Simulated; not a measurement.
Geometry relaxation, with input and output: Mo$_{4}$N (part 1 of 2)

System: Mo$_{4}$N (slab, 5 atoms in the cell).
Method: DFT PBEsol, scalar-relativistic, plane waves, PAW, PAW set soft_1, no spin polarisation.

The structure derives from an entry of the Crystallography Open Database. The input holds or restrains some coordinates. Forces given for the steps count only the free coordinates.

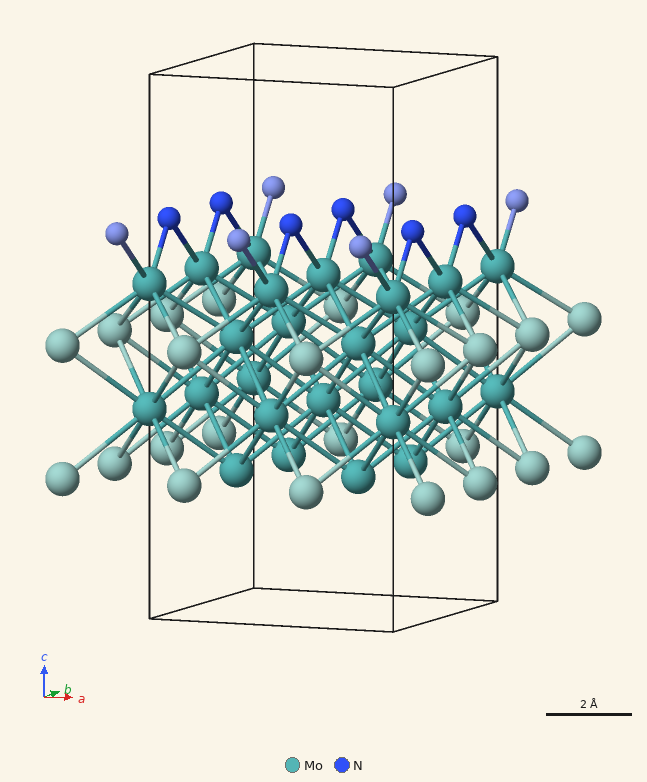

**Figure 1.** The structure as given in the input (ball-and-stick view of the 2 × 2 repeat of the cell, with the vacuum cut short, seen slightly off an axis; neighbours outside the cell are drawn fainter). An atom can appear more than once, as a periodic image.

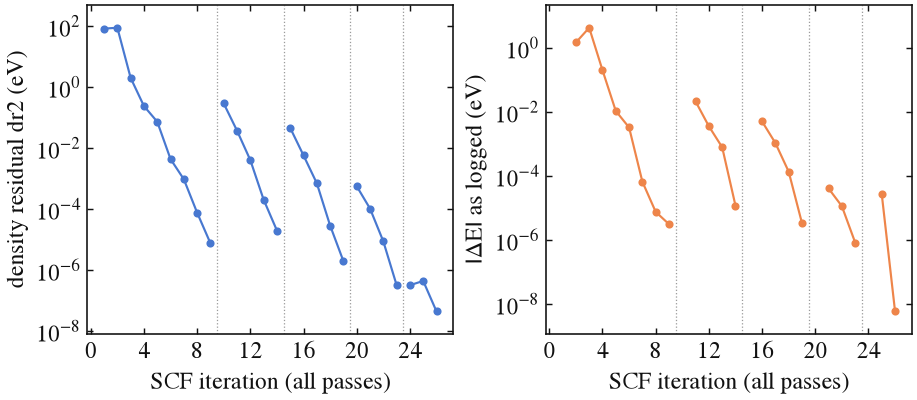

**Figure 2.** Convergence of the self-consistent field: density residual dr2 and size of the energy change against the SCF iteration. The dotted lines part the SCF passes of the relaxation: geometry steps, rejected trials and re-solves on a re-selected basis. The 5 passes take 3 to 9 iterations each, 26 in all.

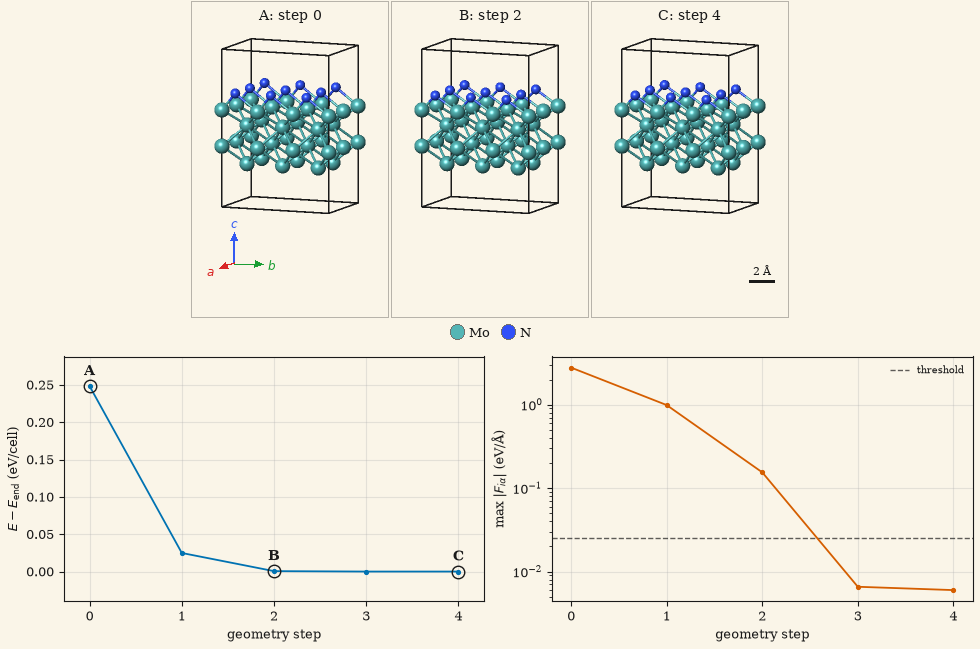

**Figure 3.** Frames of the restrained relaxation (ball-and-stick view of the 2 × 3 repeat of the cell, with the vacuum cut short, seen slightly off an axis) above the curves, on which the letters mark them (the first geometry is step 0 here and step 1 in the log).

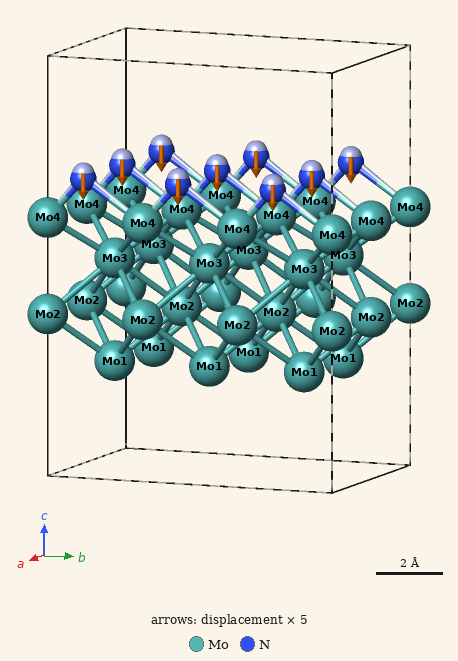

**Figure 4.** Start (faint) and end (solid) with the displacements as orange arrows, magnified 5 times (ball-and-stick view of the 2 × 3 repeat of the cell, with the vacuum cut short, seen slightly off an axis). The atom that moves furthest is N5 (0.16 Å). Mo stays in place. The cell doesn't change. Distances before and after: Mo4–N5 1.842 → 1.718 Å. Among the angles that change: N5–Mo4–N5 93.6° → 100.4°, Mo4–N5–Mo4 93.6° → 100.4°, Mo3–Mo4–N5 91.3° → 88.5°. After 4 geometry steps the energy has fallen by 0.248 eV per cell of the calculation. Largest force component: 2.8 eV/Å at the start, 0.006 eV/Å at the end. (Atoms are counted from 1 in the order of the input.)

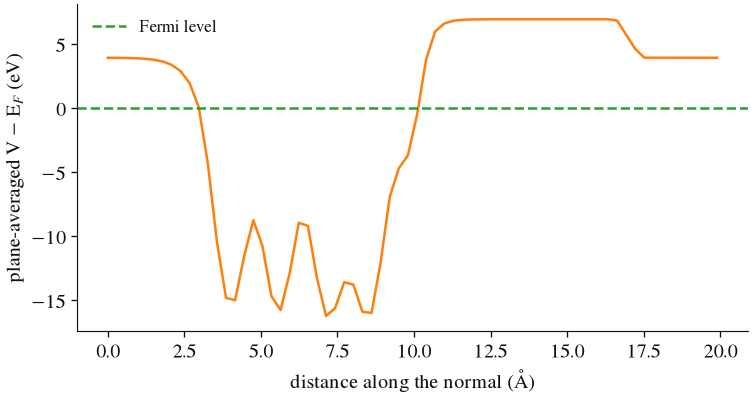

**Figure 5.** Plane average of the electrostatic potential energy of an electron across the cell, from the Fermi level. The vacuum level lies 6.95 eV above the Fermi level on the upper side and 3.95 eV on the lower.

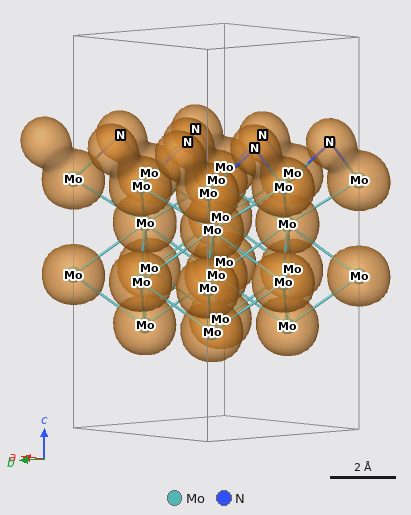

**Figure 6.** Isosurface of the valence charge density (pseudo) at 0.8 e/Å³ (orange), seen at an oblique angle. Sticks mark near contacts. At this value the density breaks into separate islands; it holds about 70 % of the electrons treated as valence (semicore included). It is pinched off along the Mo–Mo (2.60 Å) and Mo–Mo (2.71 Å) contacts. On the grid the lowest density along these lines, outside the cores, is 1.8 e/Å³ (Mo–N, 1.72 Å), 0.48 e/Å³ (Mo–Mo, 2.60 Å) and 0.41 e/Å³ (Mo–Mo, 2.71 Å). In a PAW calculation such maps are meaningful between the atoms, not at the nuclei.

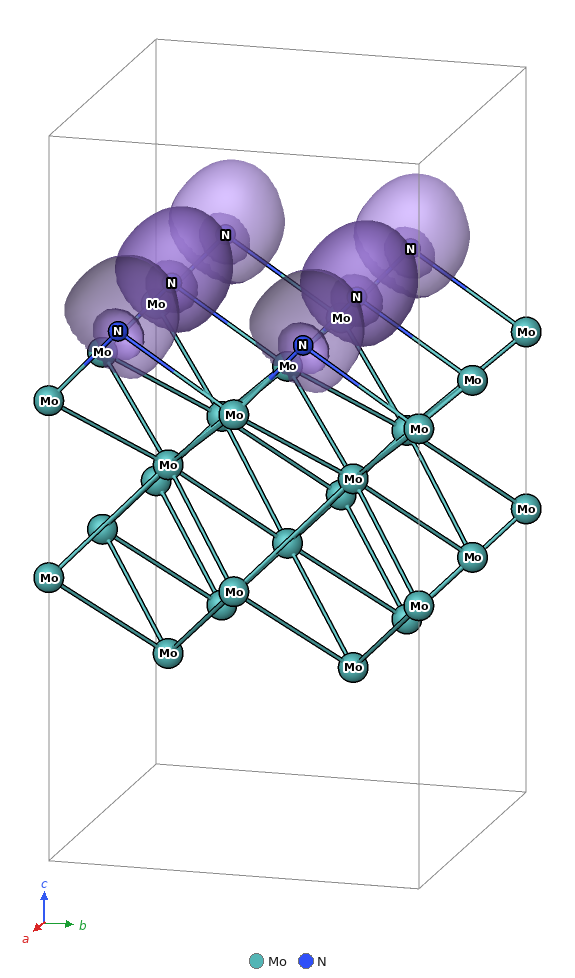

**Figure 7.** Isosurface of the electron localisation function at 0.7 (purple), seen slightly off an axis. Only the valence region is drawn (cores and ρ < 0.01 e/Å³ removed). Sticks mark near contacts. Along the contacts the grid gives the following. Mo–N (1.72 Å): the ELF is about 0.45 at the midpoint. Mo–Mo (2.60 Å): the ELF is about 0.35 at the midpoint (no localised pair between them).

The input and output of the run follow.

### Input
```yaml
crystal:
  lattice:
    - [3.1294301619, 0.0, 0.0]
    - [0.0, 3.1294301619, 0.0]
    - [0.0, 0.0, 20.0433475232]
  atoms:
    - { symbol: Mo, position: [0.5, 0.5, 0.1995674622] }
    - { symbol: Mo, position: [0.0, 0.0, 0.2776340167] }
    - { symbol: Mo, position: [0.5, 0.5, 0.3579998484] }
    - { symbol: Mo, position: [0.0, 0.0, 0.4262435461] }
    - { symbol: "N", position: [0.0, 0.375, 0.4970899952] }
basis:
  ecutwfc: 420
kpoints:
  mp_grid: { grid: [9, 9, 1] }
hamiltonian:
  xc: pbesol
  pseudopotentials: { kind: paw, paw: { folder: soft_1 } }
scf:
  occupations: { method: gaussian, width: 0.1 }
output:
  forces: true
  eigenvalues: true
  write_density: true
  write_potential: true
  elf: true
  volumetric_format: npy
relax:
  adjacent_minimum: "off"
  f_tol: 0.025
  max_steps: 16
  constraints: [{ sites: [0, 1, 2, 3] }, { sites: [4], fix: xy }]
efield:
  axis: 3
  dipole_correction: true
  ramp_width: 0.04
```

Launched with:
```bash
dft run input.yaml --threads 1 --pin off --max-ram 3072MiB --backend cpu --events-out ev --progress --plain --runs-dir out
```

### Log
```
Warning: [file] the record states the generating functional pbe (its physics header spells it `PBE`), which answers neither for hamiltonian.xc's functional nor for the pbesol family's — results may be inconsistent (PPs are generated against a specific XC)
Warning: [file] the record states the generating functional pbe (its physics header spells it `PBE`), which answers neither for hamiltonian.xc's functional nor for the pbesol family's — results may be inconsistent (PPs are generated against a specific XC)
Engine: dft, x86_64-unknown-linux-gnu
Pseudopotentials: kind: paw
Pseudopotential: Mo, paw, valence charge 14, recommended cutoff 420 eV (normal), [file]
Pseudopotential: N, paw, valence charge 5, recommended cutoff 420 eV (normal), [file]
Functional definition: PBEsol
  exchange = pbesol_x
  correlation = pbesol_c
Crystal: 5 atoms, lattice volume = 196.291 Å³
Basis set: ecut = 420 eV, 3867 PW (Γ), exchange–correlation on 48×48×270 points (8 copies of the dense FFT grid, shifted against one another)
Bands: 37, of which v1, the nominal top of the filled ones, is band 31 counted from 1 (30 counted from 0)
Symmetry: 2 space group operations
Space group: Pm (ITA 6), of the structure as read, at distance tolerance 5.8e-5 Å
k-points: 25 of 81 (time reversal used)
Non-local potential: Mo, projectors of the file, l = 0: 3, l = 1: 2, l = 2: 2, l = 3: 1
Non-local potential: N, projectors of the file, l = 0: 2, l = 1: 2, l = 2: 1
PAW form: soft (Blöchl's): semilocal exchange-correlation on the pseudo side does not see the compensation charge
PAW frozen core: Mo, regenerated for the run's functional, and the local potential with it (the file was generated under x = pbe(κ = 0.804, μ = 0.2195149727645171), c = pbe(β = 0.06672455060314922))
PAW frozen core: N, regenerated for the run's functional, and the local potential with it (the file was generated under x = pbe(κ = 0.804, μ = 0.2195149727645171), c = pbe(β = 0.06672455060314922))
PAW one-centre angular grid: Mo, 590 points (default); XC on 64 Gauss nodes
PAW one-centre angular grid: N, 110 points (default); XC on 64 Gauss nodes
Initial density: superposition of atomic densities (neutral atoms: chi_scale 0, normalization atom)
Initial wavefunctions: pseudopotential atomic-orbital guess
Functional: x = pbesol(κ = 0.804, μ = 0.12345679012345678), c = pbesol(β = 0.046)
SCF iter   1: F=—  HF=-19969.334469 eV  |F-HF|=—  |Δ(HF+E_count)|=         —  Δρ=9.66e-2  dr2=8.39e1  ethr=3.10e-3  p=-0.000 e·Å  D=-2.53e-6 V/Å  ΔV_dip=0.00 eV  dr2_dipole=3.54e1  V_vac-E_F(+/−)=6.64/6.64 eV  ⟨swp⟩=8.8  Hψ=4781  notcnv=0
efield: sawtooth ramp at fractional position 0.8283 (placed from the atoms, in the widest stretch of the axis that holds none; the zero of the levels goes with the place), width 0.0400; the density the first Hamiltonian is built on has a dipole p = -0.000 e·Å; the dipole correction subtracts the counter field D = -2.53e-6 V/Å, which shifts the + side's vacuum level by +0.00 eV against the − side's; the planar-averaged density in the ramp window peaks in size at 2.3e-6 e/Å³
preconditioner: auto → LDOS  [metal: Δε(μ)=0.027 eV  Ē_g=5.489 eV  σ=0.100 eV  W_gap=0.15  n_scr=42 (ndim 8)  ℏωp=14.3 eV  f_vac=0.545  D(μ)=4.47/eV (n_scr^D=16)  β→1.0]
SCF iter   2: F=—  HF=-19967.846831 eV  |F-HF|=—  |Δ(HF+E_count)|=    1.49e0  Δρ=9.86e-2  dr2=8.97e1  ethr=3.10e-3  p=-0.387 e·Å  D=-3.57e-1 V/Å  ΔV_dip=7.16 eV  dr2_dipole=4.60e1  V_vac-E_F(+/−)=8.71/1.55 eV  ⟨swp⟩=4.6  Hψ=2724  notcnv=0  defer=33
SCF iter   3: F=—  HF=-19963.549703 eV  |F-HF|=—  |Δ(HF+E_count)|=    4.30e0  Δρ=1.87e-2  dr2=2.03e0  ethr=3.10e-3  p=-0.107 e·Å  D=-9.91e-2 V/Å  ΔV_dip=1.99 eV  dr2_dipole=8.57e-1  V_vac-E_F(+/−)=6.88/4.90 eV  ⟨swp⟩=4.0  Hψ=2444  notcnv=0  defer=31
SCF iter   4: F=—  HF=-19963.346343 eV  |F-HF|=—  |Δ(HF+E_count)|=   2.03e-1  Δρ=6.06e-3  dr2=2.42e-1  ethr=3.10e-3  p=-0.152 e·Å  D=-1.40e-1 V/Å  ΔV_dip=2.81 eV  dr2_dipole=1.36e-1  V_vac-E_F(+/−)=7.22/4.41 eV  ⟨swp⟩=2.0  Hψ=1331  notcnv=0  defer=30
SCF iter   5: F=—  HF=-19963.335506 eV  |F-HF|=—  |Δ(HF+E_count)|=   1.08e-2  Δρ=3.33e-3  dr2=7.41e-2  ethr=3.97e-4  p=-0.178 e·Å  D=-1.64e-1 V/Å  ΔV_dip=3.29 eV  dr2_dipole=1.18e-2  V_vac-E_F(+/−)=7.34/4.05 eV  ⟨swp⟩=2.3  Hψ=1399  notcnv=0  defer=31
SCF iter   6: F=—  HF=-19963.332208 eV  |F-HF|=—  |Δ(HF+E_count)|=   3.30e-3  Δρ=7.80e-4  dr2=4.41e-3  ethr=1.22e-4  p=-0.180 e·Å  D=-1.66e-1 V/Å  ΔV_dip=3.33 eV  dr2_dipole=9.03e-4  V_vac-E_F(+/−)=7.34/4.01 eV  ⟨swp⟩=2.1  Hψ=1137  notcnv=0  defer=29
SCF iter   7: F=—  HF=-19963.332141 eV  |F-HF|=—  |Δ(HF+E_count)|=   6.67e-5  Δρ=3.86e-4  dr2=9.61e-4  ethr=7.23e-6  p=-0.181 e·Å  D=-1.67e-1 V/Å  ΔV_dip=3.35 eV  dr2_dipole=1.04e-4  V_vac-E_F(+/−)=7.34/3.99 eV  ⟨swp⟩=2.7  Hψ=1344  notcnv=0  defer=29
SCF iter   8: F=—  HF=-19963.332134 eV  |F-HF|=—  |Δ(HF+E_count)|=   7.65e-6  Δρ=1.08e-4  dr2=7.69e-5  ethr=1.58e-6  p=-0.182 e·Å  D=-1.68e-1 V/Å  ΔV_dip=3.36 eV  dr2_dipole=2.84e-5  V_vac-E_F(+/−)=7.33/3.97 eV  ⟨swp⟩=2.2  Hψ=1199  notcnv=0  defer=29
SCF iter   9: F=-19963.332132 eV  HF=-19963.332137 eV  |F-HF|=4.62e-6  |Δ(HF+E_count)|=   3.15e-6  Δρ=3.72e-5  dr2=7.64e-6  ethr=2.56e-8  p=-0.183 e·Å  D=-1.68e-1 V/Å  ΔV_dip=3.38 eV  dr2_dipole=2.95e-6  V_vac-E_F(+/−)=7.33/3.96 eV  ⟨swp⟩=23.3  Hψ=11211  notcnv=0
SCF 1 converged in 9 iterations: F = -19963.332132 eV  dr2 = 7.64e-6
  Residual-converged pass: ⟨swp⟩=1.0  Hψ=1026  notcnv=0  max |occ|·‖R‖ = 7.1e-9 eV (tolerance 1.0e-8 eV)  dr2=7.64e-6  dr2_onsite=5.24e-8  max |Δocc| = 4.6e-11
  greatest PAW one-centre occupation: 0.999 electrons in one spin orbital (limit 2), on the Mo atom at site 1 (counted from 0), in its partial waves of l = 0
relax step   1: F+E_penalty+E_count = -19963.33213210 eV  Δ(F+E_penalty+E_count) = +0.000e0 eV  max|allowed force component| = 2.778e0 eV/Å  Δτ_max = 0.0000 Å  (9 SCF iters, dr2 threshold 1.56e-5 eV, accepted)
Initial density: handed on by an earlier stage of this run
Initial wavefunctions: those handed on with the density
iter 1 solved again at ethr=4.48e-4 eV; its pass at ethr=3.10e-3 eV (dr2=2.73e-1 eV) is discarded
SCF iter   1: F=—  HF=-19963.581375 eV  |F-HF|=—  |Δ(HF+E_count)|=         —  Δρ=9.55e-3  dr2=2.94e-1  ethr=4.48e-4  p=-0.183 e·Å  D=-1.68e-1 V/Å  ΔV_dip=3.38 eV  dr2_dipole=7.42e-2  V_vac-E_F(+/−)=7.35/3.97 eV  ⟨swp⟩=1.7  Hψ=3196  notcnv=0  defer=30
efield: sawtooth ramp at fractional position 0.8283 (handed on by an earlier solve), width 0.0400; the density the first Hamiltonian is built on has a dipole p = -0.183 e·Å; the dipole correction subtracts the counter field D = -1.68e-1 V/Å, which shifts the + side's vacuum level by +3.38 eV against the − side's; the planar-averaged density in the ramp window peaks in size at 3.8e-6 e/Å³
preconditioner: auto → LDOS  [metal: Δε(μ)=0.032 eV  Ē_g=4.704 eV  σ=0.100 eV  W_gap=0.18  n_scr=42 (ndim 8)  ℏωp=14.3 eV  f_vac=0.559  D(μ)=3.77/eV (n_scr^D=10)  β→1.0]
SCF iter   2: F=—  HF=-19963.559852 eV  |F-HF|=—  |Δ(HF+E_count)|=   2.15e-2  Δρ=3.50e-3  dr2=3.77e-2  ethr=4.48e-4  p=-0.165 e·Å  D=-1.52e-1 V/Å  ΔV_dip=3.05 eV  dr2_dipole=5.91e-3  V_vac-E_F(+/−)=6.99/3.94 eV  ⟨swp⟩=2.2  Hψ=1391  notcnv=0  defer=30
SCF iter   3: F=—  HF=-19963.556252 eV  |F-HF|=—  |Δ(HF+E_count)|=   3.60e-3  Δρ=1.13e-3  dr2=4.07e-3  ethr=6.17e-5  p=-0.171 e·Å  D=-1.58e-1 V/Å  ΔV_dip=3.16 eV  dr2_dipole=3.35e-4  V_vac-E_F(+/−)=7.11/3.95 eV  ⟨swp⟩=3.2  Hψ=1728  notcnv=0  defer=30
SCF iter   4: F=—  HF=-19963.555455 eV  |F-HF|=—  |Δ(HF+E_count)|=   7.97e-4  Δρ=2.29e-4  dr2=2.06e-4  ethr=6.67e-6  p=-0.170 e·Å  D=-1.57e-1 V/Å  ΔV_dip=3.15 eV  dr2_dipole=2.96e-5  V_vac-E_F(+/−)=7.10/3.95 eV  ⟨swp⟩=2.6  Hψ=1434  notcnv=0  defer=30
SCF iter   5: F=-19963.555435 eV  HF=-19963.555443 eV  |F-HF|=8.59e-6  |Δ(HF+E_count)|=   1.20e-5  Δρ=8.65e-5  dr2=2.00e-5  ethr=1.64e-7  p=-0.170 e·Å  D=-1.57e-1 V/Å  ΔV_dip=3.14 eV  dr2_dipole=7.01e-8  V_vac-E_F(+/−)=7.09/3.95 eV  ⟨swp⟩=20.6  Hψ=10555  notcnv=0
SCF 2 converged in 5 iterations: F = -19963.555435 eV  dr2 = 2.00e-5
```

The PBEsol relaxation behind this (5 atoms in its input) took 77 s of wall time on one thread of Intel Xeon Platinum 8259CL (Skylake/Cascade Lake), with a peak memory of 0.52 GiB. The host was shared, so the time is rough. The program was a development build.
